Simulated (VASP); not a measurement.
# InP: structure and properties in VASP

How well does r2SCAN reproduce what experiment finds for InP? The cell is relaxed first, and properties follow on it. The steps: relaxing cell and atoms (r2SCAN), second relaxation, density, ELF and potential (r2SCAN), band structure (r2SCAN), total and projected DOS (r2SCAN), elastic constants (r2SCAN), electric field gradients (r2SCAN) and dielectric tensor and Born charges (r2SCAN). The start is a cell from a database of measured crystal structures.

Calculated with VASP 6.6.1; r2SCAN; plane waves and PAW (In_d, P).

The experiments to compare with:

“Universal growth of ultra-thin III–V semiconductor single crystals” (2020, pmc:7414113) reports for InP, zinc blende, by Raman, 532 nm excitation (bulk InP reference crystal): Raman mode (TO, bulk) 306 cm⁻¹ [bulk reference spectrum shown in the supplement; assignment to TO implied by order].

The database entry behind the starting cell differs from later determinations by our own check (0.1 to 0.3 % short, probably kX units), so it need not match the best structure at ambient conditions.

## (1) The structure

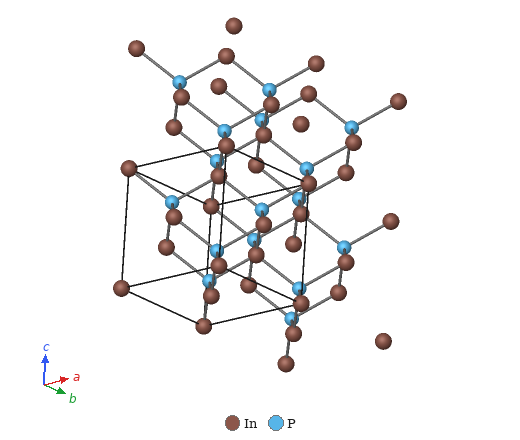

The cell as given, from a free direction (indium brown, phosphorus blue). 1×2×2 cells are drawn. This picture shows the conventional cell, with its axes. Bonds to atoms that aren't drawn are left out. Some periodic images of atoms are drawn too.

Coordinates:

```
In P
1.0
     0.00000    2.93050    2.93050
     2.93050    0.00000    2.93050
     2.93050    2.93050    0.00000
In P
1 1
Direct
  0.00000 0.00000 0.00000
  0.25000 0.25000 0.25000
```

## (2) Relaxing cell and atoms (r2SCAN)

The start need not lie at this functional's minimum. ISIF = 3 frees volume, shape and positions, and EDIFFG sets the threshold on forces and stress at which the search stops. r2SCAN adds the kinetic-energy density, costs more than a GGA and is run with LASPH.

Contents of INCAR:

```
SYSTEM = InP
PREC = Accurate
ENCUT = 400
EDIFF = 1E-06
NELM = 100
ISMEAR = 0
SIGMA = 0.05
LREAL = .FALSE.
ALGO = Normal
METAGGA = R2SCAN
LASPH = .TRUE.
NBANDS = 15
LORBIT = 11
LWAVE = .FALSE.
LCHARG = .FALSE.
KPAR = 2
IBRION = 2
NSW = 60
ISIF = 3
EDIFFG = -0.01
```

Contents of POSCAR:

```
InP
1.0
    0.0000000000      2.9305000000      2.9305000000
    2.9305000000      0.0000000000      2.9305000000
    2.9305000000      2.9305000000      0.0000000000
In P
1 1
Direct
    0.0000000000      0.0000000000      0.0000000000
    0.2500000000      0.2500000000      0.2500000000
```

Contents of KPOINTS:

```
Automatic mesh
0
Gamma
6 6 6
0 0 0
```

Potentials, in the order of the species: In_d and P (PBE family, release 64).

On the command line:

```sh
mpirun -np 2 vasp_std
```

The log of the run:

```text
[banner, memory and clock lines left out]
running    2 mpi-ranks, on    1 nodes
 distrk:  each k-point on    1 cores,    2 groups
 distr:  one band on    1 cores,    1 groups

 POSCAR found type information on POSCAR InP
 POSCAR found :  2 types and       2 ions
|                                                                             |
|               ----> ADVICE to this user running VASP <----                  |
|                                                                             |
|     You enforced a specific xc type in the INCAR file but a different       |
|     [... a line on the potential file left out ...]
|     I HOPE YOU KNOW WHAT YOU ARE DOING!                                     |
|                                                                             |

 LDA part: xc-table for (None), standard interpolation
 POSCAR, INCAR and KPOINTS ok, starting setup
 FFT: planning ... GRIDC
 FFT: planning ... GRID_SOFT
 FFT: planning ... GRID
 WAVECAR not read
 entering main loop
       N       E                     dE             d eps       ncg     rms          rms(c)
DAV:   1     0.800662411689E+02    0.80066E+02   -0.74627E+03   487   0.114E+03
DAV:   2    -0.291767565219E+02   -0.10924E+03   -0.10527E+03   536   0.286E+02
DAV:   3    -0.356972071417E+02   -0.65205E+01   -0.64930E+01   627   0.746E+01
DAV:   4    -0.358809325517E+02   -0.18373E+00   -0.18368E+00   635   0.136E+01
DAV:   5    -0.358869165218E+02   -0.59840E-02   -0.59839E-02   710   0.185E+00    0.752E+00
DAV:   6    -0.322888081957E+02    0.35981E+01   -0.16900E+00   592   0.303E+01    0.396E+00
DAV:   7    -0.322710996993E+02    0.17708E-01   -0.28134E-01   550   0.414E+00    0.250E+00
DAV:   8    -0.322800695360E+02   -0.89698E-02   -0.17916E-02   641   0.125E+00    0.113E+00
DAV:   9    -0.322814782792E+02   -0.14087E-02   -0.23514E-03   569   0.402E-01    0.100E-01
DAV:  10    -0.322814918886E+02   -0.13609E-04   -0.39718E-04   662   0.222E-01    0.138E-01
DAV:  11    -0.322815204738E+02   -0.28585E-04   -0.35811E-05   684   0.496E-02    0.933E-02
DAV:  12    -0.322815191223E+02    0.13515E-05   -0.34991E-05   585   0.890E-02    0.604E-02
DAV:  13    -0.322815186977E+02    0.42461E-06   -0.22058E-06   634   0.117E-02
   1 F= -.32281519E+02 E0= -.32281519E+02  d E =-.322815E+02
 curvature:   0.00 expect dE= 0.000E+00 dE for cont linesearch  0.000E+00
 trial: gam= 0.00000 g(F)=  0.103E-44 g(S)=  0.186E-01 ort = 0.000E+00 (trialstep = 0.100E+01)
 search vector abs. value=  0.186E-01
 bond charge predicted
       N       E                     dE             d eps       ncg     rms          rms(c)
DAV:   1    -0.324831579013E+02   -0.20164E+00   -0.51089E+00   627   0.479E+01    0.323E+00
DAV:   2    -0.323135212278E+02    0.16964E+00   -0.32308E-01   599   0.128E+01    0.111E+00
DAV:   3    -0.322851133603E+02    0.28408E-01   -0.80385E-02   620   0.645E+00    0.892E-01
DAV:   4    -0.322857037346E+02   -0.59037E-03   -0.51351E-03   522   0.637E-01    0.954E-01
DAV:   5    -0.322849416384E+02    0.76210E-03   -0.92961E-04   522   0.267E-01    0.460E-01
DAV:   6    -0.322843662336E+02    0.57540E-03   -0.10058E-03   621   0.313E-01    0.124E-01
DAV:   7    -0.322843834799E+02   -0.17246E-04   -0.23343E-04   515   0.117E-01    0.846E-02
DAV:   8    -0.322843755260E+02    0.79539E-05   -0.53402E-05   557   0.717E-02    0.234E-02
DAV:   9    -0.322843726130E+02    0.29130E-05   -0.11148E-05   695   0.274E-02    0.447E-02
DAV:  10    -0.322843731577E+02   -0.54470E-06   -0.47326E-07   339   0.723E-03
   2 F= -.32284373E+02 E0= -.32284373E+02  d E =-.285446E-02
 trial-energy change:   -0.002854  1 .order   -0.003393   -0.018592    0.011806
 step:   0.5858(harm=  0.6116)  dis= 0.00000  next Energy=   -32.286856 (dE=-0.534E-02)
 bond charge predicted
       N       E                     dE             d eps       ncg     rms          rms(c)
DAV:   1    -0.323215979200E+02   -0.37225E-01   -0.83434E-01   613   0.182E+01    0.143E+00
DAV:   2    -0.322914418787E+02    0.30156E-01   -0.58904E-02   599   0.596E+00    0.441E-01
DAV:   3    -0.322869138550E+02    0.45280E-02   -0.11787E-02   634   0.254E+00    0.387E-01
DAV:   4    -0.322869857624E+02   -0.71907E-04   -0.71661E-04   508   0.246E-01    0.398E-01
DAV:   5    -0.322869892598E+02   -0.34974E-05   -0.77723E-05   659   0.866E-02    0.286E-01
DAV:   6    -0.322868319865E+02    0.15727E-03   -0.39404E-04   717   0.240E-01    0.156E-01
DAV:   7    -0.322867995924E+02    0.32394E-04   -0.26973E-04   590   0.132E-01    0.544E-02
DAV:   8    -0.322868036094E+02   -0.40170E-05   -0.15958E-05   592   0.446E-02    0.337E-02
DAV:   9    -0.322868056005E+02   -0.19911E-05   -0.46559E-06   713   0.283E-02    0.113E-02
DAV:  10    -0.322868060849E+02   -0.48432E-06   -0.38127E-07   282   0.854E-03
   3 F= -.32286806E+02 E0= -.32286806E+02  d E =-.528739E-02
 curvature:  -0.30 expect dE=-0.114E-05 dE for cont linesearch -0.114E-05
 trial: gam=-0.01400 g(F)=  0.372E-44 g(S)=  0.375E-05 ort = 0.264E-03 (trialstep = 0.917E+00)
 search vector abs. value=  0.856E-09
 reached required accuracy - stopping structural energy minimisation
```

Run time: 90 s. Hardware: 2 MPI ranks of AMD EPYC 7R43, shared host; peak memory 0.25 GiB.

The logs omit lines about the potential files and the build; timing stands in the text.

Parts of OUTCAR (step 2):

```text
ion  position               nearest neighbor table
   1  0.000  0.000  0.000-   2 2.54   2 2.54   2 2.54   2 2.54
   2  0.250  0.250  0.250-   1 2.54   1 2.54   1 2.54   1 2.54

  LATTYP: Found a face centered cubic cell.
 ALAT       =     5.8610000000

 Subroutine GETGRP returns: Found 24 space group operations
 (whereof 24 operations were pure point group operations)

The static configuration has the point symmetry T_d .

 Found     16 irreducible k-points:

   k-points           NKPTS =     16   k-points in BZ     NKDIM =     16   number of bands    NBANDS=     15

   dimension x,y,z NGX =    28 NGY =   28 NGZ =   28
   dimension x,y,z NGXF=    56 NGYF=   56 NGZF=   56

   ENCUT  =  400.0 eV  29.40 Ry    5.42 a.u.   6.76  6.76  6.76*2*pi/ulx,y,z

   NELECT =      18.0000    total number of electrons

 k-points in reciprocal lattice and weights: Automatic mesh
   0.00000000  0.00000000  0.00000000       0.005
   0.16666667  0.00000000  0.00000000       0.037
   0.33333333  0.00000000  0.00000000       0.037
   0.50000000  0.00000000  0.00000000       0.019
   0.16666667  0.16666667  0.00000000       0.028
   0.33333333  0.16666667  0.00000000       0.111
   0.50000000  0.16666667  0.00000000       0.111
  -0.33333333  0.16666667  0.00000000       0.111
  -0.16666667  0.16666667  0.00000000       0.056
[...]
-0.33333333  0.33333333  0.16666667       0.111
  -0.33333333  0.50000000  0.16666667       0.056

 average (electrostatic) potential at core
       1-101.4382       2 -85.9431

 E-fermi :   5.0389

 k-point     1 :       0.0000    0.0000    0.0000
  band No.  band energies     occupation
    ...
      5      -9.6698      2.00000
      6      -7.0680      2.00000
      7       4.7835      2.00000
      8       4.7835      2.00000
      9       4.7835      2.00000
     10       5.8257      0.00000
     11       9.2206      0.00000
     12       9.2206      0.00000
     13       9.2206      0.00000
     14      13.7916      0.00000
    ...

 k-point     2 :       0.1667    0.0000    0.0000
  band No.  band energies     occupation
    ...
      5      -9.6692      2.00000
      6      -6.7486      2.00000
      7       2.6289      2.00000
      8       4.4805      2.00000
      9       4.4805      2.00000
     10       6.8928      0.00000
     11       9.6216      0.00000
     12       9.6661      0.00000
     13       9.6661      0.00000
     14      13.8317      0.00000
    ...

 k-point     3 :       0.3333    0.0000    0.0000
  band No.  band energies     occupation
    ...
      5      -9.6634      2.00000
      6      -5.9317      2.00000
      7       0.1940      2.00000
      8       4.0045      2.00000
      9       4.0045      2.00000
     10       6.7508      0.00000
     11      10.0046      0.00000
     12      10.0046      0.00000
     13      11.4504      0.00000
     14      14.1277      0.00000
    ...

  Total        0.0071982      0.0071982      0.0071982      0.0000000     -0.0000000      0.0000000
  in kB        0.2242739      0.2242739      0.2242739      0.0000000     -0.0000000      0.0000000
  external PRESSURE =       0.2242739 kB  Pullay stress =       0.0000000 kB

  energy-cutoff  :      400.00
  volume of cell :       51.42
      direct lattice vectors                 reciprocal lattice vectors
    -0.000000000  2.951490088  2.951490088    -0.169405956  0.169405956  0.169405956
     2.951490088  0.000000000  2.951490088     0.169405956 -0.169405956  0.169405956
     2.951490088  2.951490088  0.000000000     0.169405956  0.169405956 -0.169405956

 POSITION                                       TOTAL-FORCE (eV/Angst)
 -----------------------------------------------------------------------------------
      0.00000      0.00000      0.00000         0.000000      0.000000      0.000000
      1.47575      1.47575      1.47575        -0.000000     -0.000000     -0.000000
 -----------------------------------------------------------------------------------
    total drift:                                0.000003      0.000003      0.000003

  FREE ENERGIE OF THE ION-ELECTRON SYSTEM (eV)
  ---------------------------------------------------
  free  energy   TOTEN  =       -32.2868060849 eV

  energy  without entropy=      -32.2868060849  energy(sigma->0) =      -32.28680608

 reached required accuracy - stopping structural energy minimisation

 total charge
# of ion       s       p       d       tot
------------------------------------------
    1        0.814   0.782   9.900  11.497
    2        1.017   1.507   0.000   2.524
--------------------------------------------------
tot          1.831   2.290   9.900  14.022

[... 3 further parts left out ...]
```

CONTCAR:

```
InP
   1.00000000000000
    -0.0000000000000000    2.9514900875630095    2.9514900875630095
     2.9514900875630095    0.0000000000000000    2.9514900875630095
     2.9514900875630095    2.9514900875630095    0.0000000000000000
  In              P
     1     1
Direct
     0.0000000000000000    0.0000000000000000    0.0000000000000000
     0.2500000000000000    0.2500000000000000    0.2500000000000000
```

The gap is read on the k-mesh alone, so it is an upper bound where the band edges lie off the mesh. The PAW data sets were made with PBE, which is usual practice but a small mismatch for other functionals. The run keeps the 24 symmetry operations of its start, so it cannot find a distortion of lower symmetry.

Step by step:

```
step  energy less that of the first step (eV)  largest force (eV/Å)  pressure (GPa)  volume (Å³)
   1                                   0.0000                0.0000            1.61        50.33
   2                                  -0.0029                0.0000           -0.99        52.20
   3                                  -0.0053                0.0000            0.02        51.42
```

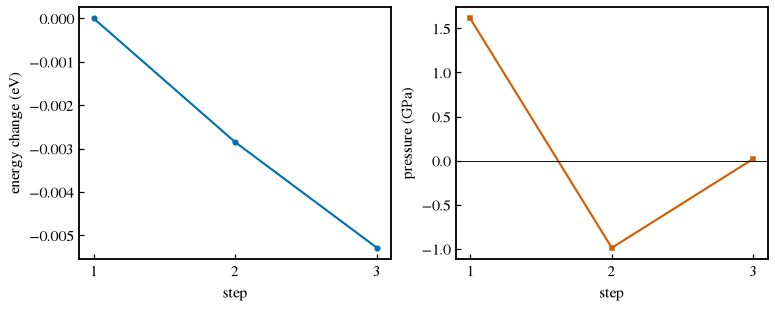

Energy and pressure along the relaxation.

```
conventional cell, symmetrised  before  after  change
                         a (Å)   5.861  5.903  +0.7 %
                         b (Å)   5.861  5.903  +0.7 %
                         c (Å)   5.861  5.903  +0.7 %
              volume (Å³/atom)   25.17  25.71  +2.2 %
```

The relaxed structure:

```xyz
2
Lattice="0.0000 2.9515 2.9515 2.9515 0.0000 2.9515 2.9515 2.9515 0.0000" Properties=species:S:1:pos:R:3 pbc="T T T"
In    0.0000    0.0000    0.0000
P     1.4757    1.4757    1.4757
```

Numbers from this step:

```
electrons                       : 18
bands                           : 15
irreducible k-points            : 16
symmetry operations             : 24
free energy (TOTEN)             : -32.29 eV
Fermi energy                    : 5.039 eV
pressure                        : 0.02243 GPa
metallic                        : no
valence top at k                : 0, 0, 0
conduction bottom at k          : 0, 0, 0
least direct gap at k           : 0, 0, 0
SCF cycles over all ionic steps : 33
gap on the k-mesh               : 1.042 eV
least direct gap on the k-mesh  : 1.042 eV
```

It ends with forces that vanish by symmetry and a pressure of 0.02 GPa. The volume lies +2.2 % from that of the database's start.

(Part 1 of 5 ends here.)

[Lines on the potential files, build, host, timing and source positions are cut from VASP's logs without a mark.]

[Logs are printed without paths, hosts, clocks, repeated set-up lines and the standing remarks that a program may print on its own settings, such as how far it seeks lower states.]

[Hosts, paths, dates, database ids (printed as entryN), source tags and the programs' standing remarks are cut or masked in the printed files.]

[A measured line is paired with the nearest computed mode of its activity, which favours agreement.]

[In band tables of VASP the shares of atoms and orbitals are scaled to a sum of 1 inside the atoms' spheres.]
